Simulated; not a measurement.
# Li14Cr2N8O: field-gradient calculation (part 1 of 2)

- system: Li14Cr2N8O (P-3, 25 atoms in the cell)
- method: DFT, PBE, plane waves, PAW, no spin polarisation

Figures and captions count atoms from 1; the log counts them from 0 in places.

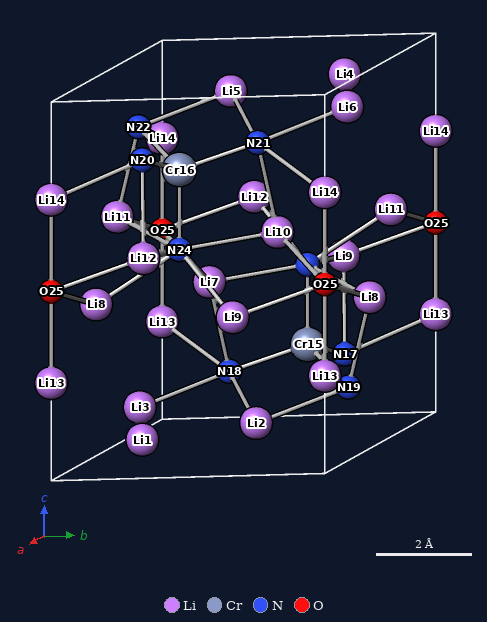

The structure (ball-and-stick view of the cell of the calculation, seen slightly off an axis; atoms are numbered from 1 in the order of the input).

Input
```yaml
crystal:
  lattice:
    - [5.833576, 0.0, 0.0]
    - [-2.916788, 5.0520250109, 0.0]
    - [0.0, 0.0, 8.283003]
  atoms:
    - { symbol: Li, position: [0.9300561219, 0.3045817179, 0.0911453713] }
    - { symbol: Li, position: [0.6954182821, 0.625474404, 0.0911453713] }
    - { symbol: Li, position: [0.374525596, 0.0699438781, 0.0911453713] }
    - { symbol: Li, position: [0.0699438781, 0.6954182821, 0.9088546287] }
    - { symbol: Li, position: [0.3045817179, 0.374525596, 0.9088546287] }
    - { symbol: Li, position: [0.625474404, 0.9300561219, 0.9088546287] }
    - { symbol: Li, position: [0.3516169303, 0.3151938904, 0.4135037387] }
    - { symbol: Li, position: [0.6848061096, 0.0364230399, 0.4135037387] }
    - { symbol: Li, position: [0.9635769601, 0.6483830697, 0.4135037387] }
    - { symbol: Li, position: [0.6483830697, 0.6848061096, 0.5864962613] }
    - { symbol: Li, position: [0.3151938904, 0.9635769601, 0.5864962613] }
    - { symbol: Li, position: [0.0364230399, 0.3516169303, 0.5864962613] }
    - { symbol: Li, position: [0.0, 0.0, 0.2579170207] }
    - { symbol: Li, position: [0.0, 0.0, 0.7420829793] }
    - { symbol: Cr, position: [0.3333333333, 0.6666666667, 0.2389281972] }
    - { symbol: Cr, position: [0.6666666667, 0.3333333333, 0.7610718028] }
    - { symbol: "N", position: [0.0629103106, 0.6932129182, 0.1691199578] }
    - { symbol: "N", position: [0.3067870818, 0.3696973923, 0.1691199578] }
    - { symbol: "N", position: [0.6303026077, 0.9370896894, 0.1691199578] }
    - { symbol: "N", position: [0.9370896894, 0.3067870818, 0.8308800422] }
    - { symbol: "N", position: [0.6932129182, 0.6303026077, 0.8308800422] }
    - { symbol: "N", position: [0.3696973923, 0.0629103106, 0.8308800422] }
    - { symbol: "N", position: [0.3333333333, 0.6666666667, 0.4501042128] }
    - { symbol: "N", position: [0.6666666667, 0.3333333333, 0.5498957872] }
    - { symbol: O, position: [0.0, 0.0, 0.5] }
kpoints:
  mp_grid: { grid: [5, 5, 3] }
scf:
  occupations: { method: fermi_dirac, width: 0.02 }
  initial_density: { chi_scale: 0.3 }
  eigensolver: { kind: davidson }
hamiltonian:
  xc: pbe
  pseudopotentials: { kind: paw }
output:
  forces: true
  stress: true
  populations: true
  efg:
    quadrupole_moments_barn: { Li: -0.0401, Cr: -0.15, "N": 0.02044, O: -0.02558 }
    contact_densities: true
basis:
  ecutwfc: "14.7 Ry"
```

Launched with:
```bash
dft run input.yaml --threads 1 --pin off --max-ram 2560MiB --backend cpu --events-out ev --progress --plain --runs-dir out
```

The program's output
```
Warning: basis.ecutwfc = 200.00368890801178 eV is below the records' recommended 420 eV, and the density's cutoff is lower with it unless basis.ecutrho_ratio is high enough to keep the records' density cutoff: compare with a run at a higher cutoff
Engine: dft, x86_64-unknown-linux-gnu
Pseudopotentials: kind: paw
Pseudopotential: Li, paw, valence charge 3, recommended cutoff 420 eV (normal), Li.paw
Pseudopotential: Cr, paw, valence charge 14, recommended cutoff 420 eV (normal), Cr.paw
Pseudopotential: N, paw, valence charge 5, recommended cutoff 420 eV (normal), N.paw
Pseudopotential: O, paw, valence charge 6, recommended cutoff 420 eV (normal), O.paw
Functional definition: PBE
  parameter kappa = 0.804
  parameter beta = 0.06672455060314922
  exchange = pbe_x(kappa = kappa, mu = beta*pi^2/3)
  correlation = pbe_c(beta = beta)
Crystal: 25 atoms, lattice volume = 244.111 Å³
Basis set: ecut = 200.00368890801178 eV, 1543 PW (Γ), exchange–correlation on 54×54×80 points (8 copies of the dense FFT grid, shifted against one another)
Bands: 83, of which v1, the nominal top of the filled ones, is band 58 counted from 1 (57 counted from 0)
Symmetry: 6 space group operations
Space group: P-3 (ITA 147), of the structure as read, at distance tolerance 6.2e-5 Å
k-points: 14 of 75
Non-local potential: Li, projectors of the file, l = 0: 3, l = 1: 2, l = 2: 1
Non-local potential: Cr, projectors of the file, l = 0: 3, l = 1: 2, l = 2: 3, l = 3: 1
Non-local potential: N, projectors of the file, l = 0: 2, l = 1: 2, l = 2: 1
Non-local potential: O, projectors of the file, l = 0: 2, l = 1: 2, l = 2: 1
PAW form: soft (Blöchl's): semilocal exchange-correlation on the pseudo side does not see the compensation charge
PAW one-centre angular grid: Li, 110 points (default); XC on 64 Gauss nodes
PAW one-centre angular grid: Cr, 590 points (default); XC on 64 Gauss nodes
PAW one-centre angular grid: N, 110 points (default); XC on 64 Gauss nodes
PAW one-centre angular grid: O, 110 points (default); XC on 64 Gauss nodes
Initial density: superposition of atomic densities (chi_scale 0.3, normalization cell, long waves kept (reshape's long-wave potential 0.73 eV rms))
Initial wavefunctions: pseudopotential atomic-orbital guess
Functional: x = pbe(κ = 0.804, μ = 0.2195149727645171), c = pbe(β = 0.06672455060314922)
SCF iter   1: F=—  HF=-13295.299134 eV  |F-HF|=—  |Δ(HF+E_count)|=         —  Δρ=3.80e-1  dr2=5.69e2  ethr=1.00e-1  ⟨swp⟩=5.8  Hψ=3813  notcnv=0
preconditioner: auto → Kerker (q_TF=auto, 2.410 Å⁻¹)  [metal: Δε(μ)=0.029 eV  Ē_g=10.323 eV  σ=0.020 eV  W_gap=0.34  n_scr=54 (ndim 8)  ℏωp=20.2 eV  f_vac=0.000  D(μ)=12.95/eV (n_scr^D=110)]
SCF iter   2: F=—  HF=-13232.850942 eV  |F-HF|=—  |Δ(HF+E_count)|=    6.24e1  Δρ=1.01e-1  dr2=2.56e1  ethr=1.00e-1  ⟨swp⟩=3.5  Hψ=2886  notcnv=0  defer=1
preconditioner: auto → Resta (q_TF=auto, 2.410 Å⁻¹)  ε∞=4.6  [insulator: Δε(μ)=1.448 eV  Ē_g=10.626 eV  σ=0.020 eV  W_gap=1.00  n_scr=54 (ndim 8)  ℏωp=20.2 eV  f_vac=0.000  D(μ)=0.00/eV (n_scr^D=0)  ε∞_Penn≈4.6]
SCF iter   3: F=—  HF=-13228.469757 eV  |F-HF|=—  |Δ(HF+E_count)|=    4.38e0  Δρ=4.40e-2  dr2=4.76e0  ethr=2.21e-2  ⟨swp⟩=3.6  Hψ=2380  notcnv=0  defer=4
iter 4 solved again at ethr=2.53e-4 eV; its pass at ethr=4.10e-3 eV (dr2=2.93e-1 eV) is discarded
SCF iter   4: F=—  HF=-13227.733786 eV  |F-HF|=—  |Δ(HF+E_count)|=   7.36e-1  Δρ=9.81e-3  dr2=2.94e-1  ethr=2.53e-4  ⟨swp⟩=2.8  Hψ=5277  notcnv=0
SCF iter   5: F=—  HF=-13227.710412 eV  |F-HF|=—  |Δ(HF+E_count)|=   2.34e-2  Δρ=1.83e-3  dr2=1.49e-2  ethr=2.53e-4  ⟨swp⟩=4.9  Hψ=2605  notcnv=0  defer=3
SCF iter   6: F=—  HF=-13227.712150 eV  |F-HF|=—  |Δ(HF+E_count)|=   1.74e-3  Δρ=8.40e-4  dr2=3.77e-3  ethr=1.29e-5  ⟨swp⟩=3.8  Hψ=2419  notcnv=0  defer=3
SCF iter   7: F=—  HF=-13227.712566 eV  |F-HF|=—  |Δ(HF+E_count)|=   4.16e-4  Δρ=2.33e-4  dr2=1.63e-4  ethr=3.25e-6  ⟨swp⟩=4.1  Hψ=2503  notcnv=0  defer=5
SCF iter   8: F=—  HF=-13227.712580 eV  |F-HF|=—  |Δ(HF+E_count)|=   1.47e-5  Δρ=6.74e-5  dr2=1.74e-5  ethr=1.40e-7  ⟨swp⟩=3.0  Hψ=2044  notcnv=0
SCF iter   9: F=—  HF=-13227.710427 eV  |F-HF|=—  |Δ(HF+E_count)|=   2.15e-3  Δρ=4.19e-5  dr2=4.94e-6  ethr=1.50e-8  ⟨swp⟩=3.0  Hψ=2759  notcnv=0
SCF iter  10: F=—  HF=-13227.710427 eV  |F-HF|=—  |Δ(HF+E_count)|=   5.09e-8  Δρ=8.07e-6  dr2=1.86e-7  ethr=4.26e-9  ⟨swp⟩=3.0  Hψ=2050  notcnv=0
SCF iter  11: F=-13227.710427 eV  HF=-13227.710427 eV  |F-HF|=1.41e-9  |Δ(HF+E_count)|=   3.48e-8  Δρ=2.41e-6  dr2=2.18e-8  ethr=1.61e-10  ⟨swp⟩=3.0  Hψ=2252  notcnv=0
the search or the solves at the SCF's close seem to have found levels that the self-consistency loop had missed (the run counts 1). By its estimate they hold under 1e-12 electrons; where the run keeps them, the occupations were computed again with them
SCF 1 converged in 11 iterations: F = -13227.710427 eV  dr2 = 2.18e-8
  Residual-converged pass: ⟨swp⟩=2.0  Hψ=1974  notcnv=0  max |occ|·‖R‖ = 4.7e-6 eV (tolerance 6.7e-6 eV)  dr2=2.18e-8  dr2_onsite=4.00e-10  max |Δocc| = 0.0e0
  greatest PAW one-centre occupation: 1.026 electrons in one spin orbital (limit 2), on the Cr atom at site 15 (counted from 0), in its partial waves of l = 1
```

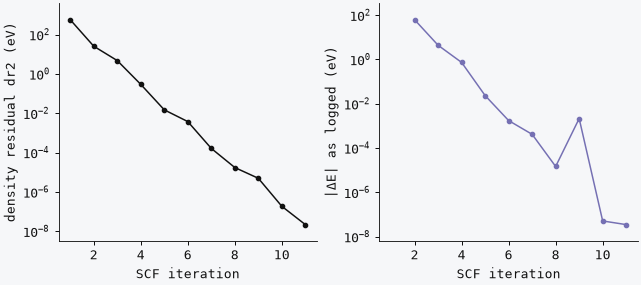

Convergence of the self-consistent field: density residual dr2 and size of the energy change against the SCF iteration. The residual falls at every step.

```
SCF converged after 11 iterations
Free energy (F): -13227.710427 eV
Harris-Foulkes:  -13227.710427 eV  (|F-HF|=1.41e-9)
Internal energy: -13227.710427 eV  (E = F + TS)
E sigma→0 (E₀):  -13227.710427 eV
Fermi energy:    5.709217 eV
--- Per-component energies (eV) ---
  E_band       = -1896.236906
  E_kinetic    = 2300.813495
  E_local      = -8699.482015  (includes V_loc(G=0)·N_el)
  E_nonlocal   = 40.027044
  E_hartree    = 3322.682566
  E_xc         = -1019.567863
  E_vxc        = -1300.938839  (∫ρ·V_xc dr)
  E_paw        = -3851.633911  (= ΣΔE_a)
  E_vpaw       = -882.132244  (= ΣTr[D̂ρ^β])
  E_aug_tail   = 0.107002  (compensation charges beyond the density's cutoff)
  E_ewald      = -5320.656744
  E_smearing   = -0.000000  (= −TS)
  E_closure    = 0.000000  (closes the sum)
  Σ components = -13227.710427   (vs F -13227.710427, Δ=0.00e0)
--- Forces (eV/Å), atoms counted from 1 ---
  atom   1  Li     0.02915116     0.05124204     0.01066548
  atom   2  Li    -0.05895249    -0.00037537     0.01066548
  atom   3  Li     0.02980133    -0.05086667     0.01066548
  atom   4  Li    -0.02915116    -0.05124204    -0.01066548
  atom   5  Li     0.05895249     0.00037537    -0.01066548
  atom   6  Li    -0.02980133     0.05086667    -0.01066548
  atom   7  Li    -0.07048685     0.01906875    -0.01839917
  atom   8  Li     0.01872940    -0.07057777    -0.01839917
  atom   9  Li     0.05175744     0.05150903    -0.01839917
  atom  10  Li     0.07048685    -0.01906875     0.01839917
  atom  11  Li    -0.01872940     0.07057777     0.01839917
  atom  12  Li    -0.05175744    -0.05150903     0.01839917
  atom  13  Li     0.00000000     0.00000000     0.03263453
  atom  14  Li     0.00000000    -0.00000000    -0.03263453
  atom  15  Cr     0.00000000     0.00000000    -0.08958803
  atom  16  Cr     0.00000000    -0.00000000     0.08958803
  atom  17  N     -1.99538173     0.22331324    -0.68541662
  atom  18  N      0.80429593    -1.83970789    -0.68541662
  atom  19  N      1.19108580     1.61639465    -0.68541662
  atom  20  N      1.99538173    -0.22331324     0.68541662
  atom  21  N     -0.80429593     1.83970789     0.68541662
  atom  22  N     -1.19108580    -1.61639465     0.68541662
  atom  23  N      0.00000000     0.00000000     2.17948832
  atom  24  N     -0.00000000    -0.00000000    -2.17948832
  atom  25  O     -0.00000000     0.00000000     0.00000000
  max |Σ_I F_I| component: 6.67e-16 eV/Å
--- Stress (GPa, compression-positive) ---
        2.354817      -0.000000       0.000000
        0.000000       2.354817      -0.000000
        0.000000       0.000000       2.647403
  P = ⅓ Tr σ = 2.4523 GPa (24.523 kbar)
```

The run behind this (25 atoms in its input) took 18 s of wall time on one thread of Intel Xeon Platinum 8488C (Sapphire Rapids). The host was shared, so the time is rough. The program was a development build.
